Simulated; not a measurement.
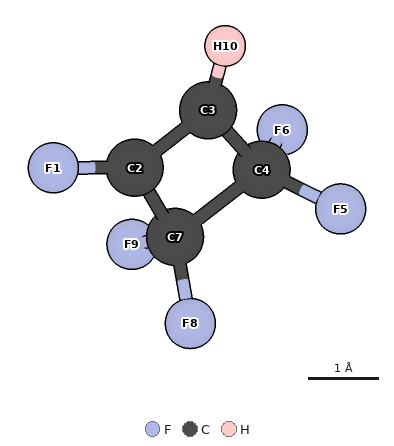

The starting structure (ball-and-stick view, seen at a tilt; atoms are numbered from 1 in the order of the input). Bond lengths as drawn: C–C 1.33 to 1.57 Å, C–F 1.30 to 1.34 Å and C–H 1.08 Å.

**Molecular dynamics of C4HF5 (part 1 of 2)**

System: C4HF5, SMILES FC1=CC(F)(F)C1(F)F.
Method: RKS revPBE/6-31G*.

The geometry comes from this level: PBE0-D4/def2-TZVP. Figures and captions count atoms from 1; the log counts them from 0 in places.

Input
```yaml
crystal:
  periodic: [false, false, false]
  atoms:
    - {symbol: F, position_ang: [1.599929, -1.616579, -0.854030]}
    - {symbol: C, position_ang: [0.784446, -0.674653, -0.474005]}
    - {symbol: C, position_ang: [0.569906, 0.577924, -0.872581]}
    - {symbol: C, position_ang: [-0.508980, 0.780064, 0.147946]}
    - {symbol: F, position_ang: [-1.743646, 1.006442, -0.332040]}
    - {symbol: F, position_ang: [-0.269542, 1.711134, 1.086967]}
    - {symbol: C, position_ang: [-0.251891, -0.693184, 0.612371]}
    - {symbol: F, position_ang: [-1.278918, -1.537171, 0.448575]}
    - {symbol: F, position_ang: [0.195783, -0.832542, 1.867018]}
    - {symbol: H, position_ang: [0.986110, 1.227566, -1.627321]}
basis:
  gaussian: {orbitals: "6-31G*"}
hamiltonian: {xc: {name: revPBE}}
md: {timestep: 2 fs, n_steps: 50, ensemble: nvt_langevin, temperature: 300, initial_velocities: maxwell_boltzmann, friction: 0.01, seed: 588}
```

Run as:
```bash
dft run in.yaml --threads 4 --pin off --events-out ev --progress --plain --max-ram 11315MiB
```

Log
```
Functional definition: revPBE
  name "revPBE"
  cite "Zhang & Yang, Phys. Rev. Lett. 80, 890 (1998) doi:10.1103/PhysRevLett.80.890"
  cite "Perdew, Burke & Ernzerhof, Phys. Rev. Lett. 77, 3865 (1996) doi:10.1103/PhysRevLett.77.3865"
  parameter kappa = 1.245
  parameter beta = 0.06672455060314922
  exchange = pbe_x(kappa = kappa, mu = beta*pi^2/3)
  correlation = pbe_c(beta = beta)
1324 factors; their error is unknown
mean field evaluation 1: about -17736.0451 eV, gradient 4.9e1 eV
mean field evaluation 2: about -17731.0755 eV, gradient 6.7e1 eV
mean field evaluation 4: about -17740.5269 eV, gradient 3.7e0 eV
mean field evaluation 8: about -17740.5498 eV, gradient 2.1e-1 eV
mean field evaluation 16: about -17740.4081 eV, gradient 8.8e-4 eV
mean field -17740.40811238 eV, -651.9479732495 hartree, gradient 2.9e-5 eV, S^2 0.000000; 0 other end points of the search recorded, 0 dependent functions left out
the calculation of the forces begins
reference -17740.40812979 eV, -651.9479738893 hartree; 35, 35 occupied and 102, 102 virtual orbitals, 1324 factors
md step     0: t =     0.00 fs  T =   270.0 K  F+E_penalty+E_count = -17740.40811238 eV  E_kin = 0.349002 eV  (30 SCF iters)
these checks for a lower state are left out or cut short: starts, cluster_reference, orbital_swaps, neighbouring_geometries, increment
1324 factors; their error is unknown
mean field -17740.37887136 eV, -651.9468986618 hartree, gradient 1.1e-5 eV, S^2 0.000000; 0 other end points of the search recorded, 0 dependent functions left out
the calculation of the forces begins
reference -17740.37888895 eV, -651.9468993081 hartree; 35, 35 occupied and 102, 102 virtual orbitals, 1324 factors
md step     1: t =     2.00 fs  T =   270.0 K  F+E_penalty+E_count = -17740.37887136 eV  E_kin = 0.348982 eV  (33 SCF iters)
[... from here on the SCF iterations and repeated set-up lines of each step are left out, up to the last step ...]
md step     2: t =     4.00 fs  T =   258.1 K  F+E_penalty+E_count = -17740.35755317 eV  E_kin = 0.333559 eV  (33 SCF iters)
md step     3: t =     6.00 fs  T =   215.4 K  F+E_penalty+E_count = -17740.33549548 eV  E_kin = 0.278420 eV  (33 SCF iters)
md step     4: t =     8.00 fs  T =   241.0 K  F+E_penalty+E_count = -17740.31776549 eV  E_kin = 0.311570 eV  (33 SCF iters)
md step     5: t =    10.00 fs  T =   294.1 K  F+E_penalty+E_count = -17740.36739875 eV  E_kin = 0.380192 eV  (34 SCF iters)
md step     6: t =    12.00 fs  T =   339.2 K  F+E_penalty+E_count = -17740.36787338 eV  E_kin = 0.438452 eV  (33 SCF iters)
md step     7: t =    14.00 fs  T =   343.5 K  F+E_penalty+E_count = -17740.39149452 eV  E_kin = 0.443954 eV  (33 SCF iters)
md step     8: t =    16.00 fs  T =   278.5 K  F+E_penalty+E_count = -17740.34207688 eV  E_kin = 0.359956 eV  (32 SCF iters)
md step     9: t =    18.00 fs  T =   257.9 K  F+E_penalty+E_count = -17740.28099182 eV  E_kin = 0.333416 eV  (33 SCF iters)
md step    10: t =    20.00 fs  T =   225.7 K  F+E_penalty+E_count = -17740.24431943 eV  E_kin = 0.291788 eV  (33 SCF iters)
md step    11: t =    22.00 fs  T =   192.8 K  F+E_penalty+E_count = -17740.18611555 eV  E_kin = 0.249179 eV  (33 SCF iters)
md step    12: t =    24.00 fs  T =   197.6 K  F+E_penalty+E_count = -17740.21882798 eV  E_kin = 0.255398 eV  (33 SCF iters)
md step    13: t =    26.00 fs  T =   211.2 K  F+E_penalty+E_count = -17740.22025203 eV  E_kin = 0.273037 eV  (33 SCF iters)
md step    14: t =    28.00 fs  T =   234.9 K  F+E_penalty+E_count = -17740.25426345 eV  E_kin = 0.303636 eV  (33 SCF iters)
md step    15: t =    30.00 fs  T =   264.3 K  F+E_penalty+E_count = -17740.28991298 eV  E_kin = 0.341628 eV  (33 SCF iters)
md step    16: t =    32.00 fs  T =   242.3 K  F+E_penalty+E_count = -17740.29438881 eV  E_kin = 0.313145 eV  (34 SCF iters)
md step    17: t =    34.00 fs  T =   276.1 K  F+E_penalty+E_count = -17740.33810259 eV  E_kin = 0.356827 eV  (34 SCF iters)
md step    18: t =    36.00 fs  T =   274.6 K  F+E_penalty+E_count = -17740.33109256 eV  E_kin = 0.355000 eV  (54 SCF iters)
md step    19: t =    38.00 fs  T =   290.9 K  F+E_penalty+E_count = -17740.33127410 eV  E_kin = 0.376077 eV  (33 SCF iters)
md step    20: t =    40.00 fs  T =   285.2 K  F+E_penalty+E_count = -17740.31660899 eV  E_kin = 0.368682 eV  (33 SCF iters)
md step    21: t =    42.00 fs  T =   255.1 K  F+E_penalty+E_count = -17740.28921648 eV  E_kin = 0.329698 eV  (33 SCF iters)
md step    22: t =    44.00 fs  T =   238.3 K  F+E_penalty+E_count = -17740.26482196 eV  E_kin = 0.308081 eV  (33 SCF iters)
md step    23: t =    46.00 fs  T =   222.4 K  F+E_penalty+E_count = -17740.23009682 eV  E_kin = 0.287424 eV  (34 SCF iters)
md step    24: t =    48.00 fs  T =   208.0 K  F+E_penalty+E_count = -17740.21020273 eV  E_kin = 0.268879 eV  (33 SCF iters)
md step    25: t =    50.00 fs  T =   224.2 K  F+E_penalty+E_count = -17740.22910820 eV  E_kin = 0.289855 eV  (33 SCF iters)
md step    26: t =    52.00 fs  T =   263.6 K  F+E_penalty+E_count = -17740.26032694 eV  E_kin = 0.340700 eV  (33 SCF iters)
md step    27: t =    54.00 fs  T =   304.8 K  F+E_penalty+E_count = -17740.30733133 eV  E_kin = 0.394007 eV  (33 SCF iters)
md step    28: t =    56.00 fs  T =   312.0 K  F+E_penalty+E_count = -17740.33034638 eV  E_kin = 0.403249 eV  (33 SCF iters)
md step    29: t =    58.00 fs  T =   328.8 K  F+E_penalty+E_count = -17740.34675518 eV  E_kin = 0.425012 eV  (33 SCF iters)
md step    30: t =    60.00 fs  T =   333.6 K  F+E_penalty+E_count = -17740.36305749 eV  E_kin = 0.431192 eV  (33 SCF iters)
md step    31: t =    62.00 fs  T =   311.0 K  F+E_penalty+E_count = -17740.32704557 eV  E_kin = 0.402031 eV  (33 SCF iters)
md step    32: t =    64.00 fs  T =   255.3 K  F+E_penalty+E_count = -17740.28919908 eV  E_kin = 0.329944 eV  (33 SCF iters)
md step    33: t =    66.00 fs  T =   257.3 K  F+E_penalty+E_count = -17740.24490243 eV  E_kin = 0.332620 eV  (33 SCF iters)
md step    34: t =    68.00 fs  T =   220.0 K  F+E_penalty+E_count = -17740.23227037 eV  E_kin = 0.284322 eV  (34 SCF iters)
md step    35: t =    70.00 fs  T =   274.2 K  F+E_penalty+E_count = -17740.25193817 eV  E_kin = 0.354424 eV  (34 SCF iters)
md step    36: t =    72.00 fs  T =   303.3 K  F+E_penalty+E_count = -17740.27163028 eV  E_kin = 0.392015 eV  (34 SCF iters)
md step    37: t =    74.00 fs  T =   336.1 K  F+E_penalty+E_count = -17740.29841024 eV  E_kin = 0.434380 eV  (34 SCF iters)
md step    38: t =    76.00 fs  T =   325.8 K  F+E_penalty+E_count = -17740.28120431 eV  E_kin = 0.421111 eV  (34 SCF iters)
md step    39: t =    78.00 fs  T =   287.2 K  F+E_penalty+E_count = -17740.23746787 eV  E_kin = 0.371262 eV  (34 SCF iters)
md step    40: t =    80.00 fs  T =   277.1 K  F+E_penalty+E_count = -17740.20814448 eV  E_kin = 0.358239 eV  (34 SCF iters)
md step    41: t =    82.00 fs  T =   254.4 K  F+E_penalty+E_count = -17740.16687426 eV  E_kin = 0.328774 eV  (34 SCF iters)
md step    42: t =    84.00 fs  T =   264.1 K  F+E_penalty+E_count = -17740.16008953 eV  E_kin = 0.341373 eV  (33 SCF iters)
md step    43: t =    86.00 fs  T =   241.1 K  F+E_penalty+E_count = -17740.17020747 eV  E_kin = 0.311678 eV  (34 SCF iters)
md step    44: t =    88.00 fs  T =   242.2 K  F+E_penalty+E_count = -17740.16758476 eV  E_kin = 0.313094 eV  (34 SCF iters)
md step    45: t =    90.00 fs  T =   217.0 K  F+E_penalty+E_count = -17740.16932989 eV  E_kin = 0.280479 eV  (33 SCF iters)
md step    46: t =    92.00 fs  T =   197.3 K  F+E_penalty+E_count = -17740.14248864 eV  E_kin = 0.255022 eV  (33 SCF iters)
md step    47: t =    94.00 fs  T =   195.0 K  F+E_penalty+E_count = -17740.11753579 eV  E_kin = 0.252014 eV  (33 SCF iters)
md step    48: t =    96.00 fs  T =   217.2 K  F+E_penalty+E_count = -17740.15645692 eV  E_kin = 0.280792 eV  (33 SCF iters)
md step    49: t =    98.00 fs  T =   247.8 K  F+E_penalty+E_count = -17740.20743451 eV  E_kin = 0.320269 eV  (33 SCF iters)
these checks for a lower state are left out or cut short: starts, cluster_reference, orbital_swaps, neighbouring_geometries, increment
1324 factors; their error is unknown
mean field -17740.23763355 eV, -651.9417082679 hartree, gradient 1.0e-5 eV, S^2 0.000000; 0 other end points of the search recorded, 0 dependent functions left out
the calculation of the forces begins
reference -17740.23765127 eV, -651.9417089191 hartree; 35, 35 occupied and 102, 102 virtual orbitals, 1324 factors
1324 factors; their error is unknown
mean field evaluation 416: about -17740.2376 eV, gradient 3.9e-2 eV
mean field -17740.23763355 eV, -651.9417082679 hartree, gradient 1.1e-5 eV, S^2 0.000000; 1 other end points of the search recorded, 0 dependent functions left out
the calculation of the forces begins
reference -17740.23765127 eV, -651.9417089191 hartree; 35, 35 occupied and 102, 102 virtual orbitals, 1324 factors
md step    50: t =   100.00 fs  T =   279.6 K  F+E_penalty+E_count = -17740.23763355 eV  E_kin = 0.361389 eV  (54 SCF iters)
```

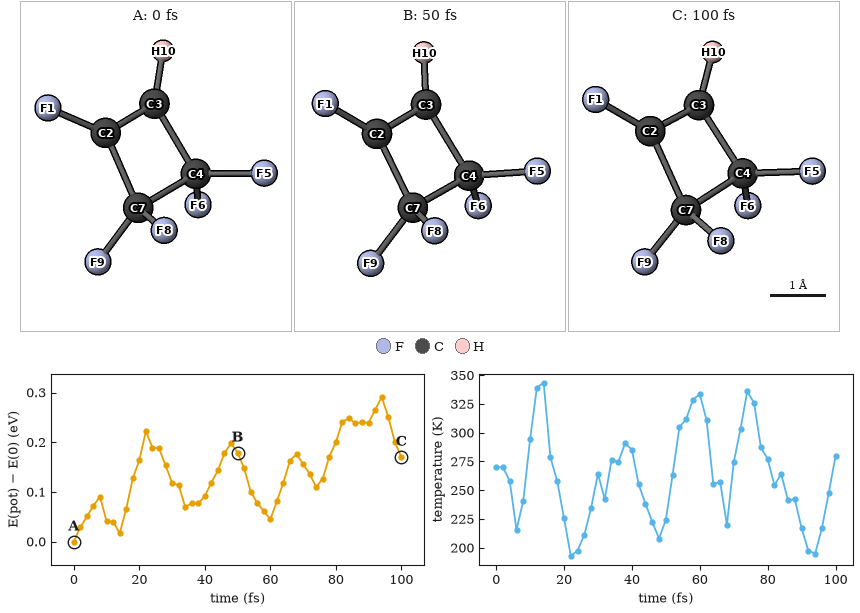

Frames of the molecular dynamics (ball-and-stick, seen at a tilt) above the curves, on which the letters mark them. The trajectory kept here has 51 frames over 100 fs. The temperature starts at 270 K, ranges from 193 to 343 K and averages 268 K over the second half. The potential energy ends 0.170 eV above its first value. After an unweighted best fit of the last frame on the first, the root-mean-square displacement is 0.11 Å, and F8 has moved furthest (0.25 Å).

```
Total energy: -17740.23765127 eV, -651.9417089191 hartree
Atom 0 at     1.596477    -1.487898    -1.058645 Å, force     0.511742    -0.822743    -0.086548 eV/Å
Atom 1 at     0.858719    -0.564151    -0.495973 Å, force    -1.452504     0.643485     0.367787 eV/Å
Atom 2 at     0.670924     0.743234    -0.811907 Å, force    -0.603622    -0.622005    -0.475622 eV/Å
Atom 3 at    -0.383669     0.930664     0.222133 Å, force     0.100057     0.807683     0.647250 eV/Å
Atom 4 at    -1.676010     1.171310    -0.197690 Å, force     0.343326    -0.060559    -0.080319 eV/Å
Atom 5 at    -0.071155     1.912454     1.147742 Å, force    -0.201570    -0.143375     0.072312 eV/Å
Atom 6 at    -0.159929    -0.543140     0.725916 Å, force    -0.057913     0.951605    -0.967680 eV/Å
Atom 7 at    -1.351529    -1.194139     0.813689 Å, force     0.138221    -0.796999    -0.666696 eV/Å
Atom 8 at     0.429239    -0.663354     1.911976 Å, force     0.785417    -0.155005     1.308308 eV/Å
Atom 9 at     0.937953     1.380624    -1.644063 Å, force     0.436848     0.197913    -0.118794 eV/Å
Dipole moment:     0.277249    -0.044027    -0.353541 e Å
```

Trajectory as extended XYZ (Å, eV, eV/Å), 20 of the 51 frames kept, from step=0 to step=50
```
10
Properties=species:S:1:pos:R:3:forces:R:3 step=0 time_fs=0.0 energy=-17740.40811 temperature=270.0
F     1.5999   -1.6166   -0.8540    0.9159  -1.0397  -0.4357
C     0.7844   -0.6747   -0.4740   -0.1623  -0.2363   0.2858
C     0.5699    0.5779   -0.8726    0.0693   0.8585  -0.4980
C    -0.5090    0.7801    0.1479    0.2936  -0.2516  -0.1802
F    -1.7436    1.0064   -0.3320   -1.2072   0.1315  -0.5127
F    -0.2695    1.7111    1.0870    0.3130   0.8581   0.9506
C    -0.2519   -0.6932    0.6124    0.1611   0.3112  -0.3219
F    -1.2789   -1.5372    0.4486   -1.0570  -0.8151  -0.2526
F     0.1958   -0.8325    1.8670    0.5117  -0.0655   1.2569
H     0.9861    1.2276   -1.6273    0.1620   0.2489  -0.2921
10
Properties=species:S:1:pos:R:3:forces:R:3 step=3 time_fs=6.0 energy=-17740.33549 temperature=215.4
F     1.5704   -1.6541   -0.8578   -0.1659   0.0641   0.1549
C     0.7415   -0.6823   -0.4619    1.6328   0.8392  -1.7573
C     0.5637    0.6074   -0.8859    0.0480  -1.0763   0.6426
C    -0.5056    0.7924    0.1395   -0.2616   0.5484   0.4774
F    -1.7719    0.9939   -0.3150   -0.4703   0.2152  -0.2095
F    -0.2439    1.7247    1.1020   -0.0082   0.5167   0.3167
C    -0.2425   -0.6499    0.6250   -0.5277  -1.0822  -0.4907
F    -1.2510   -1.5361    0.4541   -1.1628  -0.5028  -0.0677
F     0.2308   -0.8363    1.8528    0.6011   0.2119   1.6406
H     1.0159    1.3201   -1.5429    0.3144   0.2657  -0.7070
10
Properties=species:S:1:pos:R:3:forces:R:3 step=5 time_fs=10.0 energy=-17740.36740 temperature=294.1
F     1.5464   -1.6744   -0.8602   -0.2370   0.2992   0.1003
C     0.7364   -0.6772   -0.4782    1.4998   0.9477  -1.5105
C     0.5666    0.6226   -0.8987    0.2994  -0.5264   0.3693
C    -0.5024    0.8096    0.1470   -0.4477   0.5022   0.4096
F    -1.7926    0.9898   -0.3077    0.2490   0.2880   0.1113
F    -0.2257    1.7441    1.1203   -0.2549   0.1527  -0.1750
C    -0.2383   -0.6409    0.6250   -0.2182  -1.1420  -0.0792
F    -1.2405   -1.5424    0.4602   -0.9429  -0.2573   0.0878
F     0.2625   -0.8270    1.8662    0.2387   0.2952   0.7147
H     1.0377    1.3730   -1.5547   -0.1862  -0.5592  -0.0283
10
Properties=species:S:1:pos:R:3:forces:R:3 step=8 time_fs=16.0 energy=-17740.34208 temperature=278.5
F     1.5020   -1.6971   -0.8693    0.1439   0.4026  -0.4594
C     0.7451   -0.6480   -0.5483   -0.0661  -0.7715   1.3916
C     0.5809    0.6367   -0.9061   -0.9019  -0.3118   0.9629
C    -0.5103    0.8411    0.1685   -0.0339  -0.1691   0.0276
F    -1.8191    0.9934   -0.2963    0.9303   0.4412   0.4215
F    -0.2034    1.7784    1.1422   -0.5847  -0.2348  -0.6383
C    -0.2415   -0.6429    0.6239    0.9545  -0.5362  -0.1208
F    -1.2372   -1.5548    0.4692   -0.4745   0.0768   0.3039
F     0.3127   -0.8103    1.8956   -0.4328   0.2644  -0.8799
H     1.0308    1.3041   -1.5875    0.4652   0.8385  -1.0091
```

Time and hardware: the run behind this (10 atoms in its input) needed 52 s on 4 threads of AMD EPYC 9R14. The host was shared with other jobs. The program was a development build.
